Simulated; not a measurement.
# N_Cl in KCl (Fm-3m), charge −2, part 2 of 2

Aim: the structure, spin and electronic states of N_Cl in KCl (Fm-3m) with charge −2. The model is a cell of 64 host atoms with 1 Cl taken out and 1 N put in.

Plane-wave PAW DFT, PBE; relaxation and single points of a defect supercell at fixed charge in a uniform background.

So far: The structure; Geometry, PBE.

### 3. Levels and charges at this geometry

Level of this step: plane-wave PAW DFT, PBE; single point of a charged defect supercell on the structure relaxed with PBE; PAW set soft_1.

This run also reports how far each state near the gap is spread.

Contents of qm2.point/input.yaml:

```yaml
crystal:
  checkpoint: "../qm2.relax_smeared.run"
  host: checkpoint
total_charge: -2
basis:
  ecutwfc: 420
  xc_grid: 2
hamiltonian:
  xc: pbe
  pseudopotentials: { kind: paw, paw: { folder: soft_1 } }
kpoints:
  mp_grid: { grid: [1, 1, 1] }
scf:
  occupations: { method: fermi_dirac, width: 0.01 }
  max_iter: 60
output:
  forces: true
  eigenvalues: true
  charged_corrections:
    epsilon: 2.28
    static_epsilon: 5.57
    defect_position: [0.25, 0.5, 0.5]
  eigenstates: { localisation: true }
  populations: true
  band_densities: [{ bands: [v1, v1] }, { bands: [c1, c1] }]
  write_density: true
  write_potential: true
  volumetric_format: npy
  elf: true
checkpoint:
  read: "../qm2.relax_smeared.run"
  write: "../qm2.point.run"
  compress: false
  write_wavefunctions: false
  write_every: 100000
```

Run with:

```sh
dft run input.yaml --threads 4 --pin off --max-ram 7536MiB --backend cpu --events-out ev --progress --plain --runs-dir out
```

Numbers of over 12 decimals in the logs are rounded to 6 here.

Log:

```text
[...]
crystal.checkpoint: the structure is that of <dir>, a `relax` run, at its step 7: its result, under pbe at a charge of -2 e; 64 atoms read, 0 with a starting moment; crystal.structure_sha256 for this input is
[...]
Crystal: 64 atoms, lattice volume = 2076.157 Å³
Basis set: ecut = 420 eV, 40651 PW (Γ), exchange–correlation on 180×180×180 points (8 copies of the dense FFT grid, shifted against one another)
Bands: 320, of which v1, the nominal top of the filled ones, is band 256 counted from 1 (255 counted from 0)
Symmetry: 1 space group operations
[...]
k-points: 1
[...]
Stability of the state it starts from, as read at its close in the unpolarized treatment: not read negative (Ritz values of 1 − χ₀K, real part plus size of imaginary part, from 0.98 to 1.4, by its mixing steps under no symmetry)
[...]
SCF iter   1: F=—  HF=-83167.216968 eV  |F-HF|=—  |Δ(HF+E_count)|=         —  Δρ=4.27e-7  dr2=1.15e-8  ethr=7.08e-12  ⟨swp⟩=5.0  Hψ=788  notcnv=0
[...]
SCF iter   2: F=-83167.216968 eV  HF=-83167.216968 eV  |F-HF|=1.76e-9  |Δ(HF+E_count)|=   1.88e-9  Δρ=2.62e-7  dr2=2.21e-9  ethr=2.24e-12  ⟨swp⟩=8.0  Hψ=1654  notcnv=0
SCF 1 converged in 2 iterations: F = -83167.216968 eV  dr2 = 2.21e-9
[...]
SCF converged after 2 iterations
Free energy (F): -83167.216968 eV
[...]
Internal energy: -83167.212859 eV  (E = F + TS)
E sigma→0 (E₀):  -83167.214913 eV
Entropy (-TS):   -0.004109 eV (-0.064 meV/atom)
Fermi energy:    5.457406 eV
[...]
--- Forces (eV/Å), atoms counted from 1 ---
  atom   1  K      0.00000165     0.00005522    -0.00024737
  atom   2  K     -0.00004634    -0.00034126     0.00004124
  [... 9 atoms left out ...]
  atom  12  K      0.00009767    -0.00010648     0.00000477
  [... 3 atoms left out ...]
  atom  16  Cl     0.00020795     0.00076207    -0.00016531
  [... 2 atoms left out ...]
  atom  19  K      0.00003960    -0.00003635    -0.00021537
  [... 5 atoms left out ...]
  atom  25  K      0.00013730    -0.00000604    -0.00002668
  [... 1 atom left out ...]
  atom  27  K      0.00013353    -0.00000843    -0.00053223
  atom  28  K      0.00011473     0.00009933    -0.00012392
  atom  29  Cl     0.00031034     0.00006915    -0.00042029
  [... 1 atom left out ...]
  atom  31  N     -0.00009011     0.00013649     0.00005443
  atom  32  Cl     0.00018124    -0.00083161    -0.00030067
  [... 24 atoms left out ...]
  atom  57  K     -0.00014648    -0.00005427    -0.00004859
  [... 7 atoms left out ...]
  max |Σ_I F_I| component: 1.35e-5 eV/Å
--- Charged-cell corrections in eV (Makov–Payne, q = -2.000 e, ε = 2.280 of the electrons, 5.570 with the ions) ---
[...]
E_corr1          = +2.809302  (monopole, q²α_M/2εL)
  F Makov-Payne    = n/a  (the rows are of the electrons' constant alone; dft place-levels tells what screens the charge)
[...]
--- Band table (eV) ---
[...]
--- Löwdin populations: 64 sites ---
  site symbol       q [e]
     0      K      8.2324
     1      K      8.2315
  [... 9 atoms left out ...]
    11      K      8.2906
  [... 3 atoms left out ...]
    15     Cl      7.7248
  [... 2 atoms left out ...]
    18      K      8.2906
  [... 5 atoms left out ...]
    24      K      8.2905
  [... 1 atom left out ...]
    26      K      8.2906
    27      K      8.2906
    28     Cl      7.7248
  [... 1 atom left out ...]
    30      N      6.5592
    31     Cl      7.7248
  [... 24 atoms left out ...]
    56      K      8.2906
  [... 7 atoms left out ...]
  spilling = 0.004216 (of n_electrons = 512.000000)
--- Band densities, each state counted as filled ---
  window                                       electrons  max residual (eV)  cut levels
  bands: [v1, v1]                               2.000000             1.9e-9           1
  bands: [c1, c1]                               2.000000             1.0e-7           0
```

Wall time 14 s (4 threads of Arm Neoverse V2, shared host); peak memory 2.1 GiB; 52 s of CPU time.

States next to the filling edge at the first k-point, on the run's own zero (eigenstates.tsv). The participation number counts the atoms that a state is spread over, of 64; bands count from 0.

| spin | band | energy (eV) | occupation | participation | largest share on | share |
| --- | --- | --- | --- | --- | --- | --- |
| both | 250 | 0.575 | 2.00 | 2.9 | Cl23 | 0.58 |
| both | 251 | 0.576 | 2.00 | 2.9 | Cl63 | 0.58 |
| both | 252 | 0.576 | 2.00 | 2.8 | Cl15 | 0.58 |
| both | 253 | 5.407 | 1.99 | 1.9 | N31 | 0.73 |
| both | 254 | 5.407 | 1.99 | 1.9 | N31 | 0.73 |
| both | 255 | 5.407 | 1.99 | 1.8 | N31 | 0.73 |
| both | 256 | 5.497 | 0.04 | 62.2 | K1 | 0.02 |
| both | 257 | 6.921 | 0.00 | 37.9 | K18 | 0.06 |
| both | 258 | 6.921 | 0.00 | 34.7 | K2 | 0.08 |
| both | 259 | 6.921 | 0.00 | 36.2 | K10 | 0.06 |
| both | 260 | 6.948 | 0.00 | 37.8 | Cl47 | 0.06 |

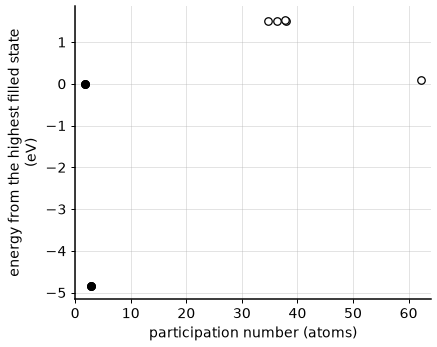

States next to the filling edge at the first k-point: energy against spread. Filled marks are occupied, open marks empty.

Under PBE at the zone centre alone, the highest filled state is spread over 2 of 64 atoms, and the lowest empty one, 0.09 eV above it, is spread over 62 of 64 atoms.

Löwdin populations of the atoms near the centre, and their excess over far atoms of the same element, which can also hold differences between inequivalent host sites (the log counts sites from 0):

```
atom  distance from the centre (Å)  electrons  excess
 N31                          0.00      6.559       -
 K27                          2.71      8.291   0.058
 K25                          2.71      8.291   0.058
 K12                          2.71      8.291   0.058
 K28                          2.71      8.291   0.058
 K57                          2.71      8.291   0.058
 K19                          2.71      8.291   0.058
Cl29                          4.63      7.725  -0.001
```

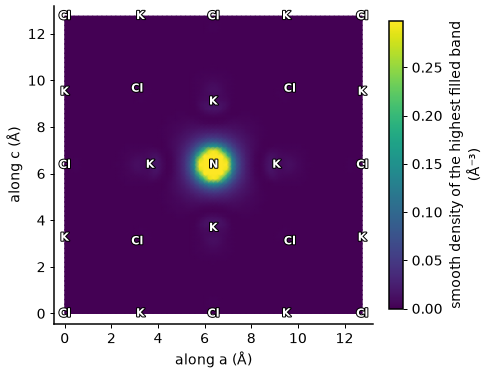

Smooth density of the highest filled band in the ac plane at fractional y = 0.500, through the centre, with atoms of K and Cl and N within 0.45 Å of it.

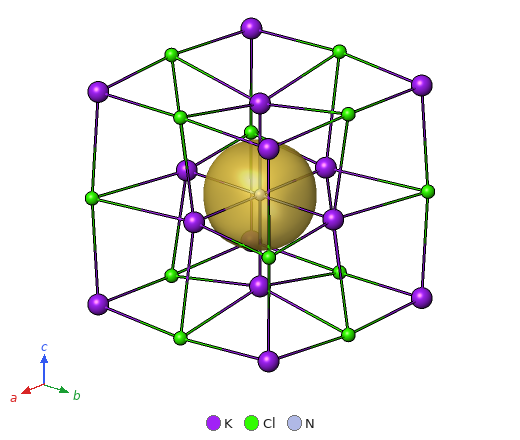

Surface of smooth density of the highest filled band = 0.021 Å⁻³, which holds about 70 % of the integral of its size. Atoms within 5.5 Å of the centre are drawn.

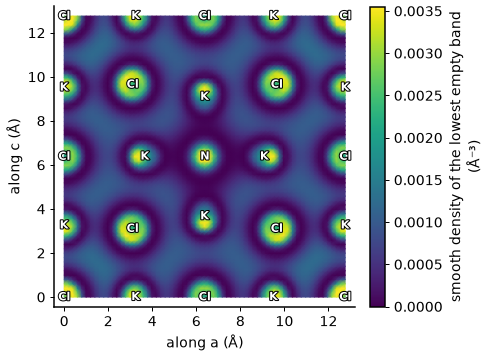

Smooth density of the lowest empty band in the ac plane at fractional y = 0.500, through the centre, with atoms of K and Cl and N within 0.45 Å of it.

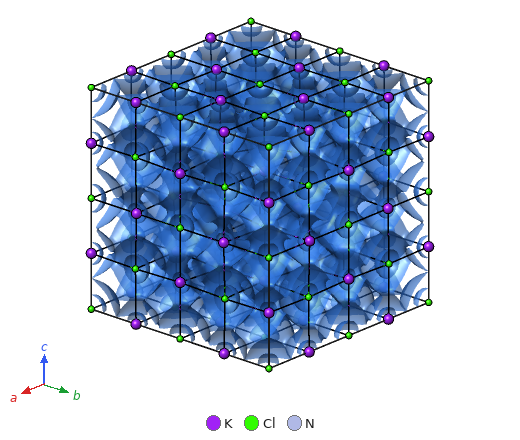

Surface of smooth density of the lowest empty band = 0.001 Å⁻³, which holds about 70 % of the integral of its size.

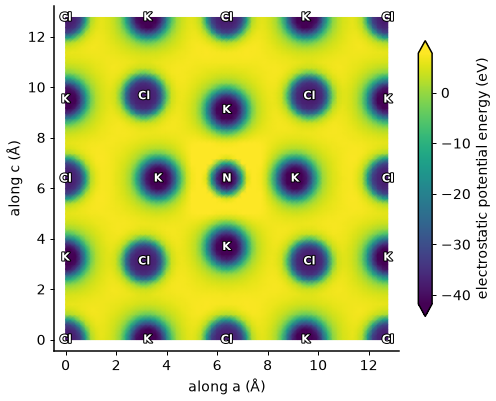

Electrostatic potential energy in the ac plane at fractional y = 0.500, through the centre, with atoms of K and Cl and N within 0.45 Å of it. With pseudopotentials it is smooth inside the atoms' cores, unlike the true potential.

From the caveats of place-levels on the PBE run of this state at the zone centre alone, each cut to its opening words:

- charge −2: how wide its charge is, is not read beside other atoms or cores, and a band state would take no correction
- charge −2: its only k-point is the zone centre, where a defect's energies can be off by tenths of an eV or more

### 4. What came out

| Item | Value |
| --- | --- |
| charge | −2 |
| total moment | none, the run has no spin polarisation |
| energy gained in the first finished relaxation of this state as set up | 1.56 eV, from the randomly displaced start |
| largest displacement from the ideal sites | 0.48 Å |
| neighbours of N31 | K 2.71, K 2.71, K 2.71, K 2.71, K 2.71, K 2.71 Å |
| move of N31 off its site | 0.00 Å |
| highest filled state at the first k-point | spread over 2 of 64 atoms |
| lowest empty state at the first k-point | 0.09 eV above it, spread over 62 of 64 atoms |

What this shows: At charge −2 the cell relaxes by 1.56 eV from its start (a figure that depends in part on that start) in its first finished relaxation; after the last one (PBE) atoms stand up to 0.48 Å from the ideal sites; at the first k-point the highest filled state is spread over 2 of 64 atoms and the lowest empty one lies 0.09 eV above it. place-levels (PBE) holds charge −2 at 0 μB. The energy fell by 1.563 eV from the randomly displaced start; against the sites as typed, K19 ends farthest off, by 0.48 Å, once the mean shift is taken out. What this leaves open: sampling at the zone centre alone can move energies of charged and open-shell states by tenths of an eV or more in cells of this size; PBE makes the gap too small and tends to spread out bound carriers.

[Logs are printed without paths, hosts, clocks, repeated set-up lines and the standing remarks that a program may print on its own settings, such as how far it seeks lower states.]

[Hosts, paths, dates, database ids (printed as entryN), source tags and the programs' standing remarks are cut or masked in the printed files.]

[A defect's name tells the site on which it was built; relaxed atoms can leave that site.]

[For some hosts the program warned that the k-mesh of the response run may be too coarse for force constants and the static dielectric constant; such warnings are not shown here.]
